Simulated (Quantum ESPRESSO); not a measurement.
## How biaxial strain moves the moments of SrMn2P2: biaxial 0.96, ferro ++

Quantum ESPRESSO 7.5; PBE; plane waves with GBRV 1.5 PBE potentials, no spin-orbit coupling.

Lengths in the Cartesian xy plane scale by the factor; z is kept. Atoms keep their fractional places. Seeded atoms are those given a starting moment.

Input file pw.in:

```
&CONTROL
  calculation = 'scf'
  prefix = 'pwscf'
  outdir = './tmp'
  pseudo_dir = './pseudo'
  disk_io = 'nowf'
  tprnfor = .true.
  tstress = .true.
/
&SYSTEM
  ibrav = 0
  celldm(1) = 8
  nat = 5
  ntyp = 3
  ecutwfc = 40
  ecutrho = 280
  nbnd = 38
  occupations = 'smearing'
  smearing = 'fd'
  degauss = 0.00367493
  nspin = 2
  starting_magnetization(1) = 0
  starting_magnetization(2) = 0.2333
  starting_magnetization(3) = 0
/
&ELECTRONS
  conv_thr = 1d-08
  electron_maxstep = 150
  mixing_beta = 0.3
/
ATOMIC_SPECIES
Sr     87.6200 sr_pbe_v1.uspp.F.UPF
Mn     54.9380 mn_pbe_v1.5.uspp.F.UPF
P      30.9738 p_pbe_v1.5.uspp.F.UPF
CELL_PARAMETERS alat
   0.8734449551881    0.0000000000000    0.0000000000000
  -0.4367224775952    0.7564255200058    0.0000000000000
   0.0000000000000    0.0000000000000    1.6832137829217
ATOMIC_POSITIONS crystal
Sr      0.0000000000    0.0000000000    0.0000000000
Mn      0.6666666700    0.3333333300    0.3877740000
Mn      0.3333333300    0.6666666700    0.6122260000
P       0.6666666700    0.3333333300    0.7059410000
P       0.3333333300    0.6666666700    0.2940590000
K_POINTS automatic
8 8 4 0 0 0
```

Run with:

```sh
OMP_NUM_THREADS=1 mpirun -n 2 pw.x -nk 2 -in pw.in > pw.out
```

**Question.** What does this run give for the spin moment in the atom's sphere?

The site moments add up to 3.26 μB, near the cell's 3.55 μB; the rest lies between the atoms. Symmetry leaves 3 kinds of site among the 5 atoms, and equivalent atoms carry values of equal size.

Spin moment in the atom's sphere by atom:

| atom | spin moment in the atom's sphere (μB) |
| --- | --- |
| Mn2 | 1.70 |
| Mn3 | 1.70 |
| P4 | -0.07 |
| P5 | -0.07 |

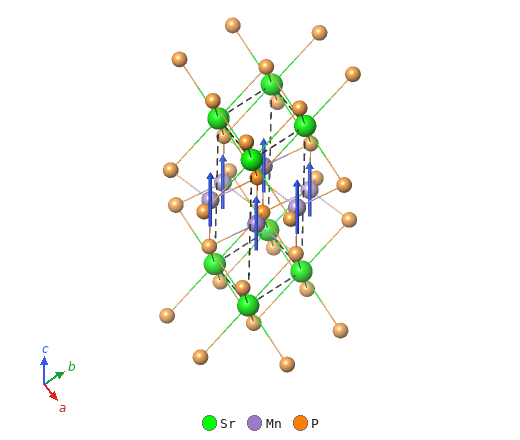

Spin moment in the atom's sphere as arrows, the longest 1.70 μB. Up and down stand for the sign. Arrows give size and sign along the axis of quantisation, drawn up and down the page. Some periodic images of atoms are drawn too.

Numbers from this step:

```yaml
magnetization: 3.546 μB
absolute_magnetization: 4.041 μB
final_state: ferromagnetic
```

The run (Quantum ESPRESSO's pw.x, SCF, PBE, spin-polarised, SrMn2P2, 5 atoms, k-mesh 8×8×4, cutoff 544.2 eV) took 59 s on 2 MPI ranks of Intel Xeon 6975P-C (Granite Rapids), shared host.

[Logs and program files are shortened in this print: banners, set-up blocks, solver, clock and traceback lines can be left out without a mark of their own.]

[Logs are printed without paths, hosts, clocks, repeated set-up lines and the standing remarks that a program may print on its own settings, such as how far it seeks lower states.]

[Hosts, paths, dates, database ids (printed as entryN), source tags and the programs' standing remarks are cut or masked in the printed files.]

[Where a cell is said to come from a database of computed structures, the database is the Materials Project.]
